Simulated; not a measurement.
**Single-point calculation of SnH$_{3}$I**

System: SnH$_{3}$I.
Method: RKS r2SCANh/def2-TZVPD.

Some settings of this run were made unusual or wrong on purpose. The geometry comes from this level: PBE0-D4/def2-TZVP.

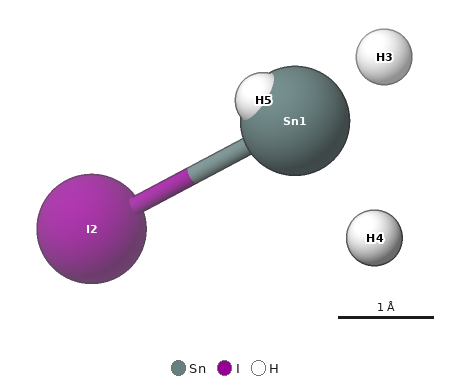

The structure as given in the input (ball-and-stick view, seen at a tilt; atoms are numbered from 1 in the order of the input). Sticks mark near contacts. Bond lengths as drawn: H–Sn 0.42 Å and I–Sn 2.68 Å.

### Input
```yaml
crystal:
  periodic: [false, false, false]
  atoms:
    - {symbol: Sn, position_ang: [-0.180591, 0.084857, -0.111417]}
    - {symbol: I, position_ang: [1.964389, -1.035736, 1.049543]}
    - {symbol: H, position_ang: [-1.407110, 0.147481, 1.065308]}
    - {symbol: H, position_ang: [-0.612309, -0.908888, -1.422538]}
    - {symbol: H, position_ang: [0.119409, 0.384857, -0.111417]}
basis:
  gaussian: {orbitals: def2-TZVPD}
hamiltonian: {xc: {name: r2SCANh}}
```

Launch command:
```bash
dft run in.yaml --threads 4 --pin off --events-out ev --progress --plain --max-ram 10444MiB
```

### Output
```
Functional definition: r2SCANh
  name "r2SCANh"
  cite "Bursch, Neugebauer, Ehlert & Grimme, J. Chem. Phys. 156, 134105 (2022) doi:10.1063/5.0086040"
  cite "Furness, Kaplan, Ning, Perdew & Sun, J. Phys. Chem. Lett. 11, 8208 (2020) doi:10.1021/acs.jpclett.0c02405"
  cite "Furness, Kaplan, Ning, Perdew & Sun, J. Phys. Chem. Lett. 11, 9248 (2020) doi:10.1021/acs.jpclett.0c03077"
  parent r2scan
  parameter a = 0.1
  parameter k0 = 0.174
  parameter k1 = 0.065
  parameter a1 = 4.9479
  exchange = (1 - a)*r2scan_x(k0 = k0, k1 = k1, a1 = a1) + a*exact_x
  correlation = r2scan_c
979 factors; their error is unknown
mean field evaluation 1: about -13792.2845 eV, gradient 2.8e1 eV
mean field evaluation 2: about -13792.6886 eV, gradient 2.1e1 eV
mean field evaluation 4: about -13793.2975 eV, gradient 1.0e0 eV
mean field evaluation 8: about -13793.2740 eV, gradient 3.7e-2 eV
mean field evaluation 16: about -13793.3840 eV, gradient 9.2e-5 eV
mean field -13793.38404708 eV, -506.8975142386 hartree, gradient 1.0e-5 eV, S^2 0.000000; 0 other end points of the search recorded, 0 dependent functions left out
reference -13793.38406087 eV, -506.8975147456 hartree; 25, 25 occupied and 117, 117 virtual orbitals, 979 factors
Total energy: -13793.38406087 eV, -506.8975147456 hartree
```

### What the run reported

- outcome: converged
- total energy: −13793.3841 eV
- SCF solution under orbital rotations: stable
- hardware: 4 threads of Arm Neoverse V1, 23 GiB of memory available, shared host
- wall time: 2.6 s (CPU time 8.9 s)
- peak memory: 0.32 GiB

This input holds a deliberate fault: two atoms are placed far too close. The run converged all the same; its numbers are those of the faulty input and shouldn't be used.
